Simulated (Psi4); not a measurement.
# triplet H2: levels of theory compared

Aim: a comparison of 6 runs (U-revPBE/aug-cc-pVTZ, UTPSS/aug-cc-pVTZ, UCC3/aug-cc-pVTZ, UMP3/aug-cc-pVTZ, UCCSD/aug-cc-pVTZ, UCCSD(T)/aug-cc-pVTZ) of triplet H2. 

Program for the calculation: Psi4 1.11.

9 further runs of the same task are left out: 7 that didn't finish, 2 set aside as unsound or not needed.

**Experimental background.**

H₂ is two protons held by a single σ bond made of one electron pair, and its light nuclei make zero-point motion and isotopic mass matter in almost every measured energy. Coulomb explosion imaging of a supersonic jet gives an equilibrium distance of 1.34 a.u., from a Morse fit to the measured potential [9]. This is unusually short against the accepted value of about 1.4 a.u. and is a poor test of a calculated bond length.

The strength of the bond has been measured very precisely in D₂. Laser spectroscopy of a supersonic beam gives an adiabatic ionization energy of 124745.39374 ± 0.00003 cm⁻¹ between rovibrational ground levels, and a thermochemical cycle then gives D₀ = 36748.36228 ± 0.00003 cm⁻¹ for the centroid of the N = 0 level [5]. The static well depth of D₂ is greater than D₀ by the zero-point energy, roughly 0.19 eV. The static adiabatic ionization energy lies above the measured one by roughly 0.09 eV, because the ion is more weakly bound and has less zero-point energy.

Rotation of H₂ appears in the Raman spectrum of para-enriched gas at about 3 bar and room temperature, with lines at 355 (J = 0→2), 586 (1→3), 812 (2→4) and 1032 cm⁻¹ (3→5) [6]. High in the ground-state well, the v = 11 levels of H₂ with J = 1, 3, 4 and 5 lie at 32937.7554 ± 0.0016, 33186.4791 ± 0.0016, 33380.1025 ± 0.0033 and 33615.5371 ± 0.0018 cm⁻¹ above v = 0, J = 0; they were extracted from two-photon EF–X transitions using known EF level energies [7]. They test the anharmonic part of the potential, not a harmonic frequency.

Electronic excitation weakens the bond. In VUV absorption of D₂, the B state has its v = 0 and v = 1 levels (J = 0) at 90633.47 and 91575.79 cm⁻¹ above the ground level, each ± 0.03 cm⁻¹ [4], a much smaller vibrational spacing than in the ground state. The C ¹Πᵤ⁻ level with v = 0, J = 1 lies at 99424.672 ± 0.006 cm⁻¹, an earlier laser value quoted in [4]. The Q(1) line of the D–X (0,0) band of D₂ is at 113162.66 ± 0.06 cm⁻¹ [8].

Electron energy loss shows broader envelopes. Fits averaged over beam energies of 14–25 keV put the main excitation peak at 12.67 ± 0.02 eV in H₂ and 12.80 ± 0.04 eV in D₂, for gas at about 30 K [2]. A fit with three excitation peaks at 18.6 keV, on gas with 96 % D₂, gives 11.793 ± 0.020, 12.730 ± 0.005 and 14.875 ± 0.011 eV [3]. The two D₂ values near 12.8 eV are not the same quantity: the first is the only excitation peak in its fit, the second is one of three.

The closed shell interacts only weakly with rare gases. At room temperature, the second virial coefficient of the deuteron shielding of dilute D₂, after subtraction of an estimated bulk susceptibility term, is −0.55 ± 0.20 in He, 0.27 ± 0.09 in Ne and −3.78 ± 0.62 ppm mL/mol in Ar [1]. The Ne value is a small difference of two large terms and is opposite in sign to the calculated −0.38 ppm mL/mol, so its sign is not secure.

Sources

[1] "Weak intermolecular interactions in gas-phase NMR" (2011, arXiv:1107.5261)
[2] "Electron scattering on hydrogen and deuterium molecules at 14-25 keV by the "Troitsk nu-mass" experiment" (2016, arXiv:1603.04243)
[3] "Precision measurement of the electron energy-loss function in tritium and deuterium gas for the KATRIN experiment" (2021, arXiv:2105.06930)
[4] "VUV Fourier-transform absorption study of the Lyman and Werner bands in D2" (2012, arXiv:1204.3024)
[5] "Improved Ionization and Dissociation Energies of the Deuterium Molecule" (2022, arXiv:2202.00532)
[6] "Reconversion of Parahydrogen Gas in Surfactant-Coated Glass NMR Tubes" (2023, doi:10.3390/molecules28052329)
[7] "Precision measurements and test of molecular theory in highly excited vibrational states of H2 (v = 11)" (2016, doi:10.1007/s00340-016-6570-1)
[8] "VUV Spectroscopic Study of the D^1\Pi State of Molecular Deuterium" (2013, arXiv:1301.0415)
[9] "Determination of the He-He, Ne-Ne, Ar-Ar, and H$_{2}$ interaction potential by wave function imaging" (2018, arXiv:1802.02787)

The runs below aren't set against these values.

## 1. The molecule

H2: 2 atoms, total charge 0, spin state triplet. As SMILES of the parent species, `[H][H]`. The coordinates come from a PBE0-D4/def2-TZVP relaxation. That shape belongs to the parent species and isn't relaxed for this state.

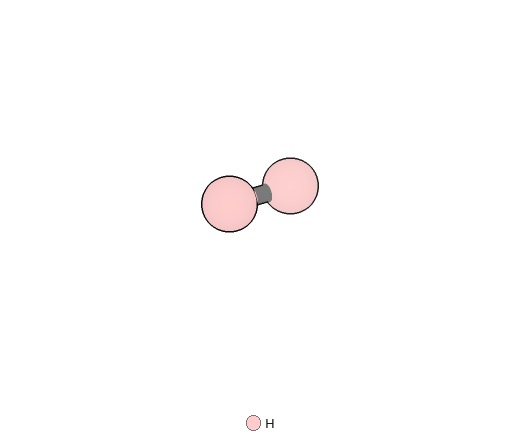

Viewed from a chosen angle; hydrogen pink.

## 2. The energy at U-revPBE/aug-cc-pVTZ (run 1)

Input file run.py:

```python
import numpy as np
from ase.calculators.psi4 import Psi4
from ase import Atoms

a = Atoms(['H', 'H'], positions=[
    [0.319300, -0.099200, 0.165500],
    [-0.319300, 0.099200, -0.165500],
])
calc = Psi4(atoms=a, method='revpbe', basis='aug-cc-pVTZ', memory='1600MB', num_threads=1, charge=0, multiplicity=3, label='psi4-calc', reference='uks')
calc.psi4.set_options({'puream': True, 'e_convergence': 1e-09, 'd_convergence': 1e-08, 'scf_type': 'pk', 'dft_radial_points': 99, 'dft_spherical_points': 590, 'maxiter': 100})
a.calc = calc

print(f'energy: {a.get_potential_energy():.6f} eV')
```

Command:

```bash
python run.py
```

psi4-calc.dat:

```text
[...]
  Running in c1 symmetry.
[...]
  Nuclear repulsion =    0.709214241018519
[...]
  Multiplicity = 3
[...]
  Nalpha       = 2
  Nbeta        = 0
[...]
    Number of basis functions: 46
[...]
   @UKS iter   1:    -0.79811061476258    1.41989e-01   1.34357e-03 ADIIS/DIIS
[...]
   @UKS iter   6:    -0.80276946706669   -2.98414e-11   8.85315e-09 DIIS
[...]
   @S^2 Observed:                2.000000000E+00
[...]
  @UKS Final Energy:    -0.80276946706669
   => Energetics <=
    Nuclear Repulsion Energy =              0.7092142410185192
    One-Electron Energy =                  -1.8387792457111816
    Two-Electron Energy =                   0.9646023324122042
    DFT Exchange-Correlation Energy =      -0.6378067947862358
    Empirical Dispersion Energy =           0.0000000000000000
    VV10 Nonlocal Energy =                  0.0000000000000000
    Total Energy =                         -0.8027694670666941
[...]
 Multipole Moments:
 ------------------------------------------------------------------------------------
     Multipole            Electronic (a.u.)      Nuclear  (a.u.)        Total (a.u.)
 ------------------------------------------------------------------------------------
 L = 1.  Multiply by 2.5417464519 to convert [e a0] to [Debye]
 Dipole X            :         -0.0000000            0.0000000           -0.0000000
 Dipole Y            :          0.0000000            0.0000000            0.0000000
 Dipole Z            :         -0.0000000            0.0000000           -0.0000000
 Magnitude           :                                                    0.0000000
[...]
```

On the terminal:

```text
energy: -21.844470 eV
```

Wall time 2.2 s (1 thread of AMD EPYC 9R45 (Zen 5), shared host); peak memory 0.37 GiB.

## 3. Energy and forces at UTPSS/aug-cc-pVTZ (run 2)

Input file h2.xyz:

```xyz
2
H2
H      0.319300    -0.099200     0.165500
H     -0.319300     0.099200    -0.165500
```

Input file run.py:

```python
import psi4

psi4.set_memory('1600 MB')
psi4.set_num_threads(1)
psi4.set_output_file('psi4.out', False)

with open('h2.xyz') as f:
    atoms = ''.join(f.readlines()[2:])
mol = psi4.geometry('0 3\n' + atoms + 'symmetry c1')

options = {'basis': 'aug-cc-pVTZ', 'reference': 'uks', 'puream': True, 'e_convergence': 1e-09, 'd_convergence': 1e-08, 'scf_type': 'pk', 'dft_radial_points': 99, 'dft_spherical_points': 590, 'maxiter': 100}
psi4.set_options(options)

e_tot = psi4.gradient('tpss', molecule=mol)
print('gradient / Eh bohr^-1')
print(e_tot.np.round(6))
for k, v in sorted(psi4.core.scalar_variables().items()):
    print(f'{k:45s} {v:18.10f}')
```

Command:

```bash
python run.py
```

psi4.out:

```text
[...]
  Running in c1 symmetry.
[...]
  Nuclear repulsion =    0.709214241018519
[...]
  Multiplicity = 3
[...]
  Nalpha       = 2
  Nbeta        = 0
[...]
    Number of basis functions: 46
[...]
   @UKS iter   1:    -0.78883838984594    1.46543e-01   1.74491e-03 DIIS/ADIIS
[...]
   @UKS iter   6:    -0.79591281978342   -5.38879e-11   6.22468e-09 DIIS
[...]
   @S^2 Observed:                2.000000000E+00
[...]
  @UKS Final Energy:    -0.79591281978342
   => Energetics <=
    Nuclear Repulsion Energy =              0.7092142410185193
    One-Electron Energy =                  -1.8413076034665403
    Two-Electron Energy =                   0.9695008988857212
    DFT Exchange-Correlation Energy =      -0.6333203562211240
    Empirical Dispersion Energy =           0.0000000000000000
    VV10 Nonlocal Energy =                  0.0000000000000000
    Total Energy =                         -0.7959128197834240
[...]
  -Total Gradient:
     Atom            X                  Y                   Z
    ------   -----------------  -----------------  -----------------
       1       -0.262595675026    -0.000000000000     0.000000000000
       2        0.262595675026     0.000000000000     0.000000000000
[...]
```

On the terminal:

```text
gradient / Eh bohr^-1
[[-0.262596 -0.        0.      ]
 [ 0.262596  0.        0.      ]]
CURRENT ENERGY                                     -0.7959128198
CURRENT REFERENCE ENERGY                           -0.7959128198
DD SOLVATION ENERGY                                 0.0000000000
DFT FUNCTIONAL TOTAL ENERGY                        -0.7959128198
DFT TOTAL ENERGY                                   -0.7959128198
DFT VV10 ENERGY                                     0.0000000000
DFT XC ENERGY                                      -0.6333203562
GRID ELECTRONS ALPHA                                2.0000255020
GRID ELECTRONS BETA                                 0.0000000000
GRID ELECTRONS TOTAL                                2.0000255020
NUCLEAR REPULSION ENERGY                            0.7092142410
ONE-ELECTRON ENERGY                                -1.8413076035
PCM POLARIZATION ENERGY                             0.0000000000
PE ENERGY                                           0.0000000000
SCF ITERATION ENERGY                               -0.7959128198
SCF ITERATIONS                                      6.0000000000
SCF TOTAL ENERGY                                   -0.7959128198
TWO-ELECTRON ENERGY                                 0.9695008989
XC GRID RADIAL POINTS                              99.0000000000
XC GRID SPHERICAL POINTS                          590.0000000000
XC GRID TOTAL POINTS                           114122.0000000000
```

Wall time 5.4 s (1 thread of AMD EPYC 9R45 (Zen 5), shared host); peak memory 0.6 GiB.

Runs 3 to 5 aren't shown in full; the table further down has their settings and results.

## 4. The energy at UCCSD(T)/aug-cc-pVTZ (run 6)

h2.xyz is that of step 3.

Input file run.py:

```python
import numpy as np
from ase.calculators.psi4 import Psi4
from ase.io import read

atoms = read('h2.xyz')
calc = Psi4(atoms=atoms, method='ccsd(t)', basis='aug-cc-pVTZ', memory='1600MB', num_threads=1, charge=0, multiplicity=3, label='psi4-calc', reference='uhf')
calc.psi4.set_options({'puream': True, 'e_convergence': 1e-09, 'd_convergence': 1e-08, 'scf_type': 'pk', 'num_frozen_docc': 0, 'maxiter': 100})
atoms.calc = calc

print(f'energy: {atoms.get_potential_energy():.6f} eV')
```

Command:

```bash
python run.py
```

psi4-calc.dat:

```text
[...]
  Running in c1 symmetry.
[...]
  Nuclear repulsion =    0.709214241018519
[...]
  Multiplicity = 3
[...]
  Nalpha       = 2
  Nbeta        = 0
[...]
    Number of basis functions: 46
[...]
   @UHF iter   1:    -0.67797158590882    1.59336e-01   4.49376e-03 DIIS/ADIIS
[...]
   @UHF iter   8:    -0.78050170264446   -6.14697e-11   6.57234e-09 DIIS
[...]
   @S^2 Observed:                2.000000000E+00
[...]
  @UHF Final Energy:    -0.78050170264446
   => Energetics <=
    Nuclear Repulsion Energy =              0.7092142410185192
    One-Electron Energy =                  -1.8507371944865141
    Two-Electron Energy =                   0.3610212508235352
    Total Energy =                         -0.7805017026444597
  UHF NO Occupations:
  HONO-1 :    1  A 1.0000000
  HONO-0 :    2  A 1.0000000
[...]
 Multipole Moments:
 ------------------------------------------------------------------------------------
     Multipole            Electronic (a.u.)      Nuclear  (a.u.)        Total (a.u.)
 ------------------------------------------------------------------------------------
 L = 1.  Multiply by 2.5417464519 to convert [e a0] to [Debye]
 Dipole X            :          0.0000000            0.0000000            0.0000000
 Dipole Y            :         -0.0000000            0.0000000           -0.0000000
 Dipole Z            :          0.0000000            0.0000000            0.0000000
 Magnitude           :                                                    0.0000000
[...]
      * MP2 total energy                      =   -0.784609292157290
[...]
      * CCSD total energy                     =   -0.786117588550775
[...]
      * CCSD(T) total energy                     =   -0.786117588550775
```

The script printed:

```text
energy: -21.391349 eV
```

It took 3.3 s on 1 thread of AMD EPYC 9R45 (Zen 5), shared host; peak memory 0.26 GiB.

## 5. Overview of the runs

```tsv
run	level	task	integration grid	energy (Eh)	HOMO energy (eV)	⟨S²⟩	wall time
1	U-revPBE/aug-cc-pVTZ	energy	99 radial × 590 angular	-0.802769	-2.59	2.000	2.2 s
2	UTPSS/aug-cc-pVTZ	gradient	99 radial × 590 angular	-0.795913	-2.59	2.000	5.4 s
3	UCC3/aug-cc-pVTZ	energy	–	-0.786118	-5.87	2.000	3.9 s
4	UMP3/aug-cc-pVTZ	energy	–	-0.785672	-5.87	2.000	1.4 s
5	UCCSD/aug-cc-pVTZ	energy	–	-0.786118	-5.87	2.000	2.9 s
6	UCCSD(T)/aug-cc-pVTZ	energy	–	-0.786118	-5.87	2.000	3.3 s
```

## 6. Summary of results

```
                                                         quantity        value
                                              run 6: total energy  -0.78612 Eh
run 6: HOMO energy (Hartree–Fock orbitals) (highest over α and β)     -5.87 eV
                                        run 6: correlation energy     -5.6 mEh
                         run 6: ⟨S²⟩ of the reference determinant        2.000
                                             run 6: T1 diagnostic        0.002
```

What this shows: Totals of different functionals can't be ranked against each other. All runs together took 19 s, the longest 5.4 s.
